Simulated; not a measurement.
# The cluster Rb₃H₃+ (doublet): one molecule under many settings

How do the results and run time of the cluster Rb₃H₃+ (doublet) respond when the settings are drawn wide?

Program: an electronic-structure code, Gaussian basis. Level of theory: the settings change from run to run. These are calculated values, not measurements.

## (1) The molecule

The geometry comes from an earlier relaxation with PBE0-D4 in a triple-zeta def2 set; it is a stationary point. Rb takes a core potential in def2 sets; no spin-orbit term is included.

6 atoms, charge 1, spin multiplicity 2.

Atoms are counted from 1 here; the program's logs count them from 0.

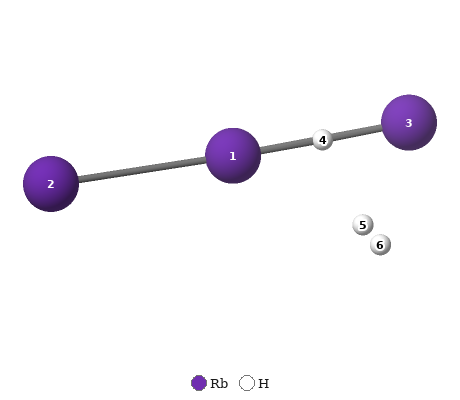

The structure; rubidium purple, hydrogen white; atoms are numbered from 1 in the order of the file.

## (2) BHLYP/def2-SVPD

Options: restricted open-shell orbitals, atoms shaken by 0.08 Å.

Contents of in.yaml:

```yaml
crystal:
  periodic: [false, false, false]
  atoms:
    - {symbol: Rb, position_ang: [1.298741, 0.691210, -0.982717]}
    - {symbol: Rb, position_ang: [5.798002, 0.400133, -3.902313]}
    - {symbol: Rb, position_ang: [-2.981605, 1.375608, 1.363004]}
    - {symbol: H, position_ang: [-1.001257, 0.965085, 0.270818]}
    - {symbol: H, position_ang: [-1.286089, -1.379165, 1.320829]}
    - {symbol: H, position_ang: [-1.542188, -1.949136, 1.778580]}
basis:
  gaussian: {orbitals: def2-SVPD}
total_charge: 1
magnetization: {spin_polarized: false, initial_magnetization: 1}
hamiltonian: {xc: {name: BHLYP}}
scf: {omitted_lower_state_checks: [starts]}
```

Command:

```bash
$ dft run in.yaml --threads 4 --pin off --events-out ev --progress --plain --max-ram 3916MiB
```

The program printed:

```text
Functional definition: BHLYP
  name "BHLYP"
  cite "Becke, J. Chem. Phys. 98, 1372 (1993) doi:10.1063/1.464304"
  cite "Becke, Phys. Rev. A 38, 3098 (1988) doi:10.1103/PhysRevA.38.3098"
  cite "Lee, Yang & Parr, Phys. Rev. B 37, 785 (1988) doi:10.1103/PhysRevB.37.785"
  parameter a = 0.5
  exchange = (1 - a)*b88_x + a*exact_x
  correlation = lyp_c
these checks for a lower state are left out or cut short: starts
1197 factors; their error is unknown
mean field evaluation 1: about -2001.1671 eV, gradient 2.4e1 eV
mean field evaluation 2: about -1990.6189 eV, gradient 3.2e1 eV
mean field evaluation 4: about -2007.1638 eV, gradient 2.7e0 eV
mean field evaluation 8: about -2007.2252 eV, gradient 2.8e-2 eV
mean field evaluation 16: about -2001.1871 eV, gradient 2.4e1 eV
mean field -2007.24390840 eV, -73.7648530750 hartree, gradient 1.2e-5 eV, S^2 0.750000; 0 other end points of the search recorded, 0 dependent functions left out
reference -2007.24418149 eV, -73.7648631109 hartree; 15, 14 occupied and 90, 91 virtual orbitals, 1197 factors
Total energy: -2007.24418149 eV, -73.7648631109 hartree
Checks for a lower state left out: starts
```

Wall time 3.1 s (4 threads of Arm Neoverse V2, shared host).

## (3) RPA/def2-TZVPD

Options: coordinates scaled by 1.12.

Contents of in.yaml:

```yaml
crystal:
  periodic: [false, false, false]
  atoms:
    - {symbol: Rb, position_ang: [1.433872, 0.857034, -1.175778]}
    - {symbol: Rb, position_ang: [6.428597, 0.463903, -4.243562]}
    - {symbol: Rb, position_ang: [-3.444121, 1.407337, 1.733291]}
    - {symbol: H, position_ang: [-1.038320, 1.111020, 0.311539]}
    - {symbol: H, position_ang: [-1.525374, -1.592291, 1.480678]}
    - {symbol: H, position_ang: [-1.854654, -2.247002, 1.893842]}
basis:
  gaussian: {orbitals: def2-TZVPD}
total_charge: 1
magnetization: {spin_polarized: true, initial_magnetization: 1}
hamiltonian: {xc: {name: PBE}}
correlation: {method: rpa}
```

Launched as before.

The program printed:

```text
Functional definition: PBE
  name "PBE"
  cite "Perdew, Burke & Ernzerhof, Phys. Rev. Lett. 77, 3865 (1996) doi:10.1103/PhysRevLett.77.3865"
  parent pbe
  parameter kappa = 0.804
  parameter beta = 0.06672455060314922
  exchange = pbe_x(kappa = kappa, mu = beta*pi^2/3)
  correlation = pbe_c(beta = beta)
1256 factors; integrals over basis functions are off by at most 3.3e-4 eV
mean field evaluation 1: about -1998.3549 eV, gradient 2.4e1 eV
mean field evaluation 2: about -1998.3558 eV, gradient 2.4e1 eV
mean field evaluation 4: about -2006.2841 eV, gradient 1.1e1 eV
mean field evaluation 8: about -2010.5283 eV, gradient 2.9e-1 eV
mean field evaluation 16: about -2010.5281 eV, gradient 1.1e-3 eV
mean field evaluation 32: about -1983.0431 eV, gradient 8.5e0 eV
mean field -2010.52813328 eV, -73.8855461132 hartree, gradient 3.1e-6 eV, S^2 0.750119; 1 other end points of the search recorded, 0 dependent functions left out
reference -1986.01761659 eV, -72.9848012387 hartree; 15, 14 occupied and 111, 112 virtual orbitals, 1256 factors
Total energy: -1998.48287484 eV, -73.4428910301 hartree
```

Run time: 6 s. Hardware: 4 threads of Arm Neoverse V2, shared host.

⟨S²⟩ 0.750.

## (4) PBE0/def2-mTZVP

Set apart from the defaults: atoms shaken by 0.03 Å, D3(BJ) with three-body dispersion.

Contents of in.yaml:

```yaml
crystal:
  periodic: [false, false, false]
  atoms:
    - {symbol: Rb, position_ang: [1.274634, 0.745623, -1.021195]}
    - {symbol: Rb, position_ang: [5.753018, 0.445071, -3.832093]}
    - {symbol: Rb, position_ang: [-3.023611, 1.247081, 1.518795]}
    - {symbol: H, position_ang: [-0.952256, 0.964824, 0.231557]}
    - {symbol: H, position_ang: [-1.375716, -1.413588, 1.351854]}
    - {symbol: H, position_ang: [-1.628465, -1.996446, 1.688325]}
basis:
  gaussian: {orbitals: def2-mTZVP}
total_charge: 1
magnetization: {spin_polarized: true, initial_magnetization: 1}
hamiltonian: {xc: {name: PBE0}, dispersion: d3bjatm}
scf: {omitted_lower_state_checks: [starts]}
output: {forces: true}
```

The command is unchanged.

The program printed:

```text
Functional definition: PBE0
  name "PBE0"
  cite "Adamo & Barone, J. Chem. Phys. 110, 6158 (1999) doi:10.1063/1.478522"
  cite "Perdew, Burke & Ernzerhof, Phys. Rev. Lett. 77, 3865 (1996) doi:10.1103/PhysRevLett.77.3865"
  parent pbe
  parameter a = 0.25
  parameter kappa = 0.804
  parameter beta = 0.06672455060314922
  exchange = (1 - a)*pbe_x(kappa = kappa, mu = beta*pi^2/3) + a*exact_x
  correlation = pbe_c(beta = beta)
these checks for a lower state are left out or cut short: starts
1137 factors; integrals over basis functions are off by at most 1.8e-3 eV
mean field evaluation 1: about -2000.5786 eV, gradient 2.2e1 eV
mean field evaluation 2: about -1980.3979 eV, gradient 2.9e1 eV
mean field evaluation 4: about -2010.5990 eV, gradient 2.8e0 eV
mean field evaluation 8: about -2010.8237 eV, gradient 7.6e-2 eV
mean field evaluation 16: about -2010.8238 eV, gradient 6.0e-5 eV
mean field -2010.82381943 eV, -73.8964123789 hartree, gradient 6.0e-5 eV, S^2 0.750102; 0 other end points of the search recorded, 0 dependent functions left out
the calculation of the forces begins
reference -2010.82388048 eV, -73.8964146223 hartree; 15, 14 occupied and 93, 94 virtual orbitals, 1137 factors
Total energy: -2010.91222789 eV, -73.8996613297 hartree
Atom 0 at     1.274634     0.745623    -1.021195 Å, force     0.066685    -0.007107    -0.051384 eV/Å
Atom 1 at     5.753018     0.445071    -3.832093 Å, force    -0.030045     0.001722     0.019343 eV/Å
Atom 2 at    -3.023611     1.247081     1.518795 Å, force    -0.137965     0.027137     0.070141 eV/Å
Atom 3 at    -0.952256     0.964824     0.231557 Å, force     0.095866     0.008541    -0.043128 eV/Å
Atom 4 at    -1.375716    -1.413588     1.351854 Å, force     0.406432     0.881470    -0.531860 eV/Å
Atom 5 at    -1.628465    -1.996446     1.688325 Å, force    -0.400973    -0.911764     0.536889 eV/Å
Dipole moment:    -0.532841     0.132846     0.336983 e Å
Checks for a lower state left out: starts
```

Run time: 3.1 s. Hardware: 4 threads of Arm Neoverse V2, shared host.

Largest force 1.132 eV/Å, ⟨S²⟩ 0.750.

## (5) wB97M-V/def2-mTZVPP

Set apart from the defaults: multiplicity 4.

Contents of in.yaml:

```yaml
crystal:
  periodic: [false, false, false]
  atoms:
    - {symbol: Rb, position_ang: [1.280243, 0.765209, -1.049802]}
    - {symbol: Rb, position_ang: [5.739819, 0.414199, -3.788894]}
    - {symbol: Rb, position_ang: [-3.075108, 1.256551, 1.547581]}
    - {symbol: H, position_ang: [-0.927071, 0.991982, 0.278160]}
    - {symbol: H, position_ang: [-1.361941, -1.421688, 1.322034]}
    - {symbol: H, position_ang: [-1.655941, -2.006252, 1.690931]}
basis:
  gaussian: {orbitals: def2-mTZVPP}
total_charge: 1
magnetization: {spin_polarized: true, initial_magnetization: 3}
hamiltonian: {xc: {name: wB97M-V}}
scf: {omitted_lower_state_checks: [starts]}
output: {forces: true}
```

The command is unchanged.

The program printed:

```text
Functional definition: wB97M-V
  name "wB97M-V"
  cite "Mardirossian & Head-Gordon, J. Chem. Phys. 144, 214110 (2016) doi:10.1063/1.4952647"
  cite "Becke, J. Chem. Phys. 107, 8554 (1997) doi:10.1063/1.475007"
  cite "Vydrov & Van Voorhis, J. Chem. Phys. 133, 244103 (2010) doi:10.1063/1.3521275"
  # Of w^i u^j: cxij and so on, Table III.
  parameter omega = 0.3/bohr
  parameter cx = 0.15
  parameter cx01 = 1.007
  parameter cx10 = 0.259
  parameter css00 = 0.443
  parameter css04 = -1.437
  parameter css10 = -4.535
  parameter css20 = -3.390
  parameter css43 = 4.278
  parameter cos00 = 1.000
  parameter cos10 = 1.358
  parameter cos20 = 2.924
  parameter cos21 = -8.812
  parameter cos60 = -1.390
  parameter cos61 = 9.142
  parameter b = 6.0
  parameter c = 0.01
  gx(w, u) = 1 - cx + cx01*u + cx10*w
  gss(w, u) = css00 + css04*u^4 + css10*w + css20*w^2 + css43*w^4*u^3
  gos(w, u) = cos00 + cos10*w + (cos20 + cos21*u)*w^2 + (cos60 + cos61*u)*w^6
  exchange = spin_sum(e_x_unif_sr(omega)*gx(b97_w, b97_u_x)) + cx*exact_x_sr(omega) + exact_x_lr(omega)
  correlation = spin_sum(e_c_pw_mod_same_spin*gss(b97_w, b97_u_same))
      + integral(e_c_pw_mod_opposite_spin*gos(b97_w_opposite, b97_u_opposite)) + vv10(b, c)
these checks for a lower state are left out or cut short: starts
1170 factors; integrals over basis functions are off by at most 6.1e-4 eV
552 factors; integrals over basis functions are off by at most 4.0e-5 eV
mean field evaluation 1: about -2000.6357 eV, gradient 7.3e0 eV
mean field evaluation 2: about -2001.4138 eV, gradient 2.2e0 eV
mean field evaluation 4: about -2001.5186 eV, gradient 8.6e-1 eV
mean field evaluation 8: about -2001.6065 eV, gradient 2.4e-1 eV
mean field evaluation 16: about -2001.6190 eV, gradient 2.9e-2 eV
mean field evaluation 32: about -2001.6194 eV, gradient 6.2e-5 eV
mean field -2001.61944760 eV, -73.5581579528 hartree, gradient 1.3e-6 eV, S^2 3.750462; 0 other end points of the search recorded, 0 dependent functions left out
the calculation of the forces begins
reference -2001.61952413 eV, -73.5581607652 hartree; 16, 13 occupied and 98, 101 virtual orbitals, 1170 factors
Total energy: -2001.61952413 eV, -73.5581607652 hartree
Atom 0 at     1.280243     0.765209    -1.049802 Å, force     0.558034     0.000024    -0.355167 eV/Å
Atom 1 at     5.739819     0.414199    -3.788894 Å, force    -0.112912     0.008747     0.069407 eV/Å
Atom 2 at    -3.075108     1.256551     1.547581 Å, force    -0.728084     0.218357     0.388632 eV/Å
Atom 3 at    -0.927071     0.991982     0.278160 Å, force     0.224901    -0.194034    -0.077047 eV/Å
Atom 4 at    -1.361941    -1.421688     1.322034 Å, force    -0.047749    -0.236007     0.104692 eV/Å
Atom 5 at    -1.655941    -2.006252     1.690931 Å, force     0.105811     0.202914    -0.130517 eV/Å
Dipole moment:     1.783538    -0.662905    -0.916315 e Å
Checks for a lower state left out: starts
```

It took 37 s on 4 threads of Arm Neoverse V2, shared host; peak memory 0.88 GiB.

Largest force 0.854 eV/Å, ⟨S²⟩ 3.750.

## (6) The runs in one table

```csv
level,charge,multiplicity,geometry,functions,energy (eV),time
BHLYP/def2-SVPD,1,2,shaken,105,-2007.244,3.1 s
RPA/def2-TZVPD,1,2,scaled,126,-1998.483,6 s
PBE0/def2-mTZVP,1,2,shaken,108,-2010.912,3.1 s
wB97M-V/def2-mTZVPP,1,4,relaxed,114,-2001.620,37 s
```

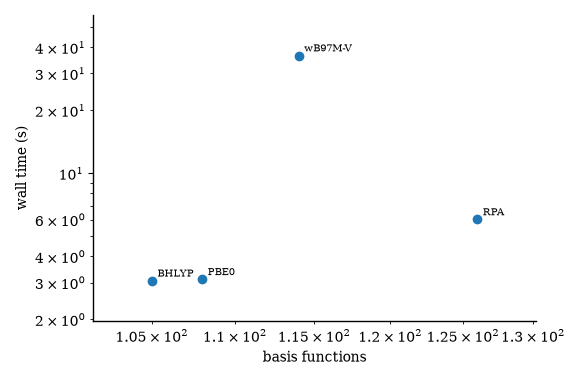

Wall time against the number of basis functions (shared host).

## (7) Outcome

| quantity | value |
| --- | --- |
| runs | 4 |
| quickest | BHLYP/def2-SVPD, 3.1 s |
| slowest | wB97M-V/def2-mTZVPP, 37 s |

In words: The runs differ in state or geometry as well as level, so their energies can't be set against each other. Run time spans a factor of 12, from BHLYP/def2-SVPD to wB97M-V/def2-mTZVPP. The jobs differ in tasks and options as well as level.
